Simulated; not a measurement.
**SiGeH₂ (singlet): correlated methods under varied settings**

What do other methods and options give for SiGeH₂ (singlet) at this geometry, and how long do they take?

Computed with an electronic-structure code, Gaussian basis. Level: the settings change from run to run.

25 further runs of the same task are left out: 10 that didn't finish, 15 set aside as unsound or not needed.

### 1 The geometry

The geometry is a PBE0/def2-TZVP stationary point (not a proven minimum) of the parent state, kept for this charge and spin. No spin-orbit coupling is included. The filled d shell of Ge may be among the frozen orbitals whatever the setting's name suggests; the logs give the count.

4 atoms, charge 0, spin multiplicity 1.

Atoms are counted from 1 here; the program's logs count them from 0.

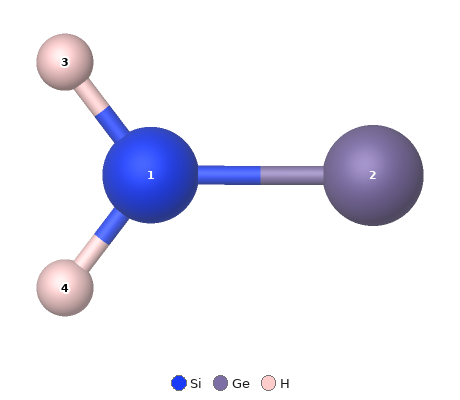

The structure; silicon blue, germanium purple, hydrogen pink; atoms are numbered from 1 in the order of the file.

### 2 MP2 on UHF/STO-3G

Contents of in.yaml:

```yaml
crystal:
  periodic: [false, false, false]
  atoms:
    - {symbol: Si, position_ang: [0.000000, 0.000000, 1.638136]}
    - {symbol: Ge, position_ang: [0.000000, 0.000000, -0.703890]}
    - {symbol: H, position_ang: [0.000000, 1.191949, 2.541160]}
    - {symbol: H, position_ang: [0.000000, -1.191949, 2.541160]}
basis:
  gaussian: {orbitals: STO-3G}
magnetization: {spin_polarized: true, initial_magnetization: 0}
correlation: {method: mp2, electrons: all}
```

Command:

```sh
$ dft run in.yaml --threads 1 --pin off --events-out ev --progress --plain --max-ram 2393MiB
```

The program printed:

```text
Functional definition: HF
  name "HF"
  cite "Fock, Z. Phys. 61, 126 (1930) doi:10.1007/BF01340294"
  parent pbe
  exchange = exact_x
  correlation = 0
292 factors; integrals over basis functions are off by at most 1.3e-5 eV
mean field evaluation 1: about -63629.4717 eV, gradient 4.8e0 eV
mean field evaluation 2: about -63629.4771 eV, gradient 4.7e0 eV
mean field evaluation 4: about -63629.7225 eV, gradient 8.4e-1 eV
mean field evaluation 8: about -63629.7310 eV, gradient 2.7e-6 eV
mean field evaluation 16: about -63630.5953 eV, gradient 1.1e-4 eV
mean field evaluation 32: about -63630.5886 eV, gradient 2.2e-1 eV
mean field evaluation 64: about -63630.5912 eV, gradient 6.2e-1 eV
mean field evaluation 96: about -63630.5654 eV, gradient 6.9e-1 eV
mean field evaluation 128: about -63630.5003 eV, gradient 1.1e0 eV
mean field -63630.59357454 eV, -2338.3811834991 hartree, gradient 7.0e-9 eV, S^2 0.783508; 14 other end points of the search recorded, 0 dependent functions left out
reference -63630.59357454 eV, -2338.3811834991 hartree; 24, 24 occupied and 5, 5 virtual orbitals, 292 factors
second order -1.46549689 eV of doubles, -0.00000000 eV of singles
Total energy: -63632.05907143 eV, -2338.4350395164 hartree
```

Run time: 1.6 s. Hardware: 1 thread of Arm Neoverse V2, shared host.

From the report: ⟨S²⟩ of the determinant 0.784 (pure singlet: 0.00). The determinant is far from a pure spin state, so its energy mixes those of several spin states (harmless only where they are near-degenerate, as at dissociation).

### 3 CCSD(T)/def2-SVPD

Edit in.yaml of step 2 so:

```diff
@@ -8,4 +8,6 @@
 basis:
-  gaussian: {orbitals: STO-3G}
-magnetization: {spin_polarized: true, initial_magnetization: 0}
-correlation: {method: mp2, electrons: all}
+  gaussian: {orbitals: def2-SVPD}
+magnetization: {spin_polarized: false}
+hamiltonian: {xc: {name: PBE0}}
+correlation: {method: ccsd_t, electrons: outside_noble_gas}
+scf: {lower_state_search: off}
```

Same command.

The program printed, cut to the lines that bear on the results:

```text
Functional definition: PBE0
  name "PBE0"
  cite "Adamo & Barone, J. Chem. Phys. 110, 6158 (1999) doi:10.1063/1.478522"
  cite "Perdew, Burke & Ernzerhof, Phys. Rev. Lett. 77, 3865 (1996) doi:10.1103/PhysRevLett.77.3865"
  parent pbe
[...]
756 factors; integrals over basis functions are off by at most 1.2e-3 eV
[...]
mean field -64406.06676235 eV, -2366.8792975164 hartree, gradient 6.0e-6 eV, S^2 0.000000; 0 other end points of the search recorded, 0 dependent functions left out
19 core orbitals not correlated: weight in the atoms' cores, before any rotation towards them, 1.000 or more for the frozen orbitals, at most 0.000 for the correlated occupied ones
reference -64355.25046374 eV, -2365.0118329870 hartree; 5, 5 occupied and 54, 54 virtual orbitals, 756 factors
second order -5.07183089 eV of doubles, -0.20184724 eV of singles
cycle   1  -5.74174769 eV  change   -4.7e-1 eV  update   8.5e-2
[...]
cycle  10  -6.06128902 eV  change    8.7e-6 eV  update   8.7e-6
perturbative correction -0.29637038 eV, -0.0108914105 hartree
Total energy: -64361.60812314 eV, -2365.2454726607 hartree
Checks for a lower state left out: stability, starts, cluster_reference, orbital_swaps, neighbouring_geometries, increment
```

It took 1.7 s on 1 thread of Arm Neoverse V2, shared host.

From the report: correlation -6.3577 eV; T1 0.014; largest double amplitude 0.17. The orbitals are Kohn-Sham ones, so correlation energy and T1 don't compare with those on Hartree-Fock orbitals.

### 4 BCCD(T) on UHF/6-31G

Contents of in.yaml:

```yaml
crystal:
  periodic: [false, false, false]
  atoms:
    - {symbol: Si, position_ang: [0.000000, 0.000000, 1.638136]}
    - {symbol: Ge, position_ang: [0.000000, 0.000000, -0.703890]}
    - {symbol: H, position_ang: [0.000000, 1.191949, 2.541160]}
    - {symbol: H, position_ang: [0.000000, -1.191949, 2.541160]}
basis:
  gaussian: {orbitals: 6-31G}
magnetization: {spin_polarized: true, initial_magnetization: 0}
correlation: {method: bccd_t, electrons: outside_noble_gas}
output: {forces: true}
```

The command is unchanged.

The program printed, cut to the lines that bear on the results:

```text
Functional definition: HF
  name "HF"
  cite "Fock, Z. Phys. 61, 126 (1930) doi:10.1007/BF01340294"
  parent pbe
[...]
454 factors; integrals over basis functions are off by at most 2.9e-4 eV
[...]
mean field -64355.07907380 eV, -2365.0055345229 hartree, gradient 1.7e-9 eV, S^2 0.595978; 22 other end points of the search recorded, 0 dependent functions left out
determinant -64355.07907380 eV, -2365.0055345229 hartree, with singles and doubles -64358.33851810 eV, -2365.1253168914 hartree
determinant -64355.01568959 eV, -2365.0032051962 hartree, with singles and doubles -64357.76893480 eV, -2365.1043850912 hartree
determinant -64353.32631311 eV, -2364.9411217557 hartree, with singles and doubles -64356.37165293 eV, -2365.0530359297 hartree
determinant -64352.95182731 eV, -2364.9273596563 hartree, with singles and doubles -64356.36397119 eV, -2365.0527536310 hartree
[...]
19 core orbitals not correlated: weight in the atoms' cores, before any rotation towards them, 0.999 or more for the frozen orbitals, at most 0.000 for the correlated occupied ones
reference -64355.07907380 eV, -2365.0055345229 hartree; 5, 5 occupied and 22, 22 virtual orbitals, 454 factors
second order -2.14043191 eV of doubles, -0.00000000 eV of singles
cycle   1  -3.37327726 eV  change   -1.1e-1 eV  update   7.9e-2
[...]
cycle   9  -3.26988686 eV  change   -1.4e-9 eV  update  9.7e-10
perturbative correction -0.09797387 eV, -0.0036004731 hartree
[...]
Total energy: -64358.44693452 eV, -2365.1293011216 hartree
Atom 0 at     0.000000     0.000000     1.638136 Å, force    -0.000000     0.000000    -0.048271 eV/Å
Atom 1 at     0.000000     0.000000    -0.703890 Å, force    -0.000000    -0.000000    -0.124059 eV/Å
Atom 2 at     0.000000     1.191949     2.541160 Å, force     0.000000     0.536925     0.086165 eV/Å
Atom 3 at     0.000000    -1.191949     2.541160 Å, force     0.000000    -0.536925     0.086165 eV/Å
Dipole moment:     0.000000     0.000000    -0.126682 e Å
```

Wall time 15 s (1 thread of Arm Neoverse V2, shared host).

From the report: ⟨S²⟩ of the determinant 0.596 (pure singlet: 0.00); correlation -3.3679 eV; largest double amplitude 0.23. The determinant is far from a pure spin state, so its energy mixes those of several spin states (harmless only where they are near-degenerate, as at dissociation).

### 5 CCSD/cc-pVTZ-DK

Edit in.yaml of step 4 so:

```diff
@@ -8,5 +8,7 @@
 basis:
-  gaussian: {orbitals: 6-31G}
-magnetization: {spin_polarized: true, initial_magnetization: 0}
-correlation: {method: bccd_t, electrons: outside_noble_gas}
-output: {forces: true}
+  gaussian: {orbitals: cc-pVTZ-DK}
+magnetization: {spin_polarized: false}
+hamiltonian: {xc: {name: PBE0}}
+correlation: {method: ccsd, electrons: outside_noble_gas}
+accuracy: high
+scf: {lower_state_search: off}
```

Launched as before.

The program printed, cut to the lines that bear on the results:

```text
Functional definition: PBE0
  name "PBE0"
  cite "Adamo & Barone, J. Chem. Phys. 110, 6158 (1999) doi:10.1063/1.478522"
  cite "Perdew, Burke & Ernzerhof, Phys. Rev. Lett. 77, 3865 (1996) doi:10.1103/PhysRevLett.77.3865"
  parent pbe
[...]
1604 factors; integrals over basis functions are off by at most 4.7e-9 eV
[...]
mean field -65026.13997536 eV, -2389.6665677938 hartree, gradient 1.7e-8 eV, S^2 0.000000; 0 other end points of the search recorded, 0 dependent functions left out
19 core orbitals not correlated: weight in the atoms' cores, before any rotation towards them, 1.000 or more for the frozen orbitals, at most 0.000 for the correlated occupied ones
reference -64973.16151468 eV, -2387.7196452739 hartree; 5, 5 occupied and 81, 81 virtual orbitals, 1604 factors
second order -5.90843381 eV of doubles, -0.22448724 eV of singles
cycle   1  -6.50284217 eV  change   -3.8e-1 eV  update   8.6e-2
[...]
cycle  25  -6.82327344 eV  change  -5.9e-10 eV  update  4.7e-10
Total energy: -64979.98478812 eV, -2387.9703959478 hartree
Relativity: scalar
Checks for a lower state left out: stability, starts, cluster_reference, orbital_swaps, neighbouring_geometries, increment
```

Wall time 11 s (1 thread of Arm Neoverse V2, shared host); peak memory 0.47 GiB.

From the report: correlation -6.8233 eV; T1 0.014; largest double amplitude 0.17. The orbitals are Kohn-Sham ones, so correlation energy and T1 don't compare with those on Hartree-Fock orbitals.

### 6 CASSCF(2,10)/cc-pVDZ

Contents of in.yaml:

```yaml
crystal:
  periodic: [false, false, false]
  atoms:
    - {symbol: Si, position_ang: [0.000000, 0.000000, 1.638136]}
    - {symbol: Ge, position_ang: [0.000000, 0.000000, -0.703890]}
    - {symbol: H, position_ang: [0.000000, 1.191949, 2.541160]}
    - {symbol: H, position_ang: [0.000000, -1.191949, 2.541160]}
basis:
  gaussian: {orbitals: cc-pVDZ}
correlation: {active_space: {window: {electrons: 2, orbitals: 10}}}
output: {forces: true}
```

Same command.

The program printed, cut to the lines that bear on the results:

```text
Functional definition: HF
  name "HF"
  cite "Fock, Z. Phys. 61, 126 (1930) doi:10.1007/BF01340294"
  parent pbe
[...]
598 factors; integrals over basis functions are off by at most 1.4e-3 eV
[...]
mean field -64364.49029404 eV, -2365.3513904876 hartree, gradient 2.5e-6 eV, S^2 0.000000; 0 other end points of the search recorded, 0 dependent functions left out
reference -64364.49029404 eV, -2365.3513904876 hartree; 24, 24 occupied and 31, 31 virtual orbitals, 598 factors
state -64365.22730886 eV, -2365.3784752825 hartree
[...]
Total energy: -64365.22730886 eV, -2365.3784752825 hartree
Atom 0 at     0.000000     0.000000     1.638136 Å, force    -0.000000     0.000000    -0.007813 eV/Å
Atom 1 at     0.000000     0.000000    -0.703890 Å, force     0.000000     0.000000     0.676663 eV/Å
Atom 2 at     0.000000     1.191949     2.541160 Å, force     0.000000     0.049648    -0.334425 eV/Å
Atom 3 at     0.000000    -1.191949     2.541160 Å, force     0.000000    -0.049648    -0.334425 eV/Å
Dipole moment:     0.000000     0.000000    -0.060454 e Å
```

It took 26 s on 1 thread of Arm Neoverse V2, shared host.

From the report: 100 determinants; active occupations 1.86, 0.13, 0.01, 0.00, 0.00, 0.00, 0.00, 0.00, 0.00, 0.00.

### 7 CCSDT(Q) on RHF/cc-pVDZ

Edit in.yaml of step 6 so:

```diff
@@ -9,3 +9,5 @@
   gaussian: {orbitals: cc-pVDZ}
-correlation: {active_space: {window: {electrons: 2, orbitals: 10}}}
+magnetization: {spin_polarized: false}
+correlation: {method: ccsdt_q, electrons: outside_noble_gas}
+scf: {lower_state_search: off}
 output: {forces: true}
```

Same command.

The program printed, cut to the lines that bear on the results:

```text
Functional definition: HF
  name "HF"
  cite "Fock, Z. Phys. 61, 126 (1930) doi:10.1007/BF01340294"
  parent pbe
[...]
1066 factors; integrals over basis functions are off by at most 1.7e-7 eV
[...]
mean field -64364.49033770 eV, -2365.3513920921 hartree, gradient 1.9e-6 eV, S^2 0.000000; 0 other end points of the search recorded, 0 dependent functions left out; unrestricted orbitals would lower it
19 core orbitals not correlated: weight in the atoms' cores, before any rotation towards them, 1.000 or more for the frozen orbitals, at most 0.000 for the correlated occupied ones
reference -64364.49033770 eV, -2365.3513920921 hartree; 5, 5 occupied and 31, 31 virtual orbitals, 1066 factors
second order -4.57425522 eV of doubles, -0.00000000 eV of singles
cycle   1  -5.25540855 eV  change   -6.8e-1 eV  update   1.0e-1
[...]
cycle  17  -5.90162807 eV  change    7.0e-7 eV  update   7.0e-7
perturbative correction -0.02050317 eV, -0.0007534777 hartree
[...]
Total energy: -64370.41246894 eV, -2365.5690264010 hartree
Atom 0 at     0.000000     0.000000     1.638136 Å, force    -0.000000     0.000000    -0.055943 eV/Å
Atom 1 at     0.000000     0.000000    -0.703890 Å, force    -0.000000    -0.000000     0.352432 eV/Å
Atom 2 at     0.000000     1.191949     2.541160 Å, force    -0.000000     0.175001    -0.148245 eV/Å
Atom 3 at     0.000000    -1.191949     2.541160 Å, force     0.000000    -0.175001    -0.148245 eV/Å
Dipole moment:    -0.000000     0.000000    -0.115923 e Å
Checks for a lower state left out: starts, cluster_reference, orbital_swaps, neighbouring_geometries, increment
```

Wall time 54 s (1 thread of Arm Neoverse V2, shared host); peak memory 0.59 GiB.

From the report: correlation -5.9221 eV; T1 0.022; largest double amplitude 0.22.

### 8 The runs in one table

```csv
level,correlated,functions,energy (eV),time
MP2 on UHF/STO-3G,all,29,-63632.0591,1.6 s
CCSD(T)/def2-SVPD (on PBE0 orbitals),outside noble gas,78,-64361.6081,1.7 s
BCCD(T) on UHF/6-31G,outside noble gas,46,-64358.4469,15 s
CCSD/cc-pVTZ-DK (on PBE0 orbitals),outside noble gas,105,-64979.9848,11 s
"CASSCF(2,10)/cc-pVDZ",,55,-64365.2273,26 s
CCSDT(Q) on RHF/cc-pVDZ,outside noble gas,55,-64370.4125,54 s
```

### 9 What came out

```
quantity                          value
    runs                              6
quickest       MP2 on UHF/STO-3G, 1.6 s
 slowest  CCSDT(Q) on RHF/cc-pVDZ, 54 s
```

**Reading.** Total energies in different bases, with other cores or another treatment of relativity can't be set against each other. CCSDT(Q) on RHF/cc-pVDZ took 34 times as long as MP2 on UHF/STO-3G; the jobs differ in more than the method.
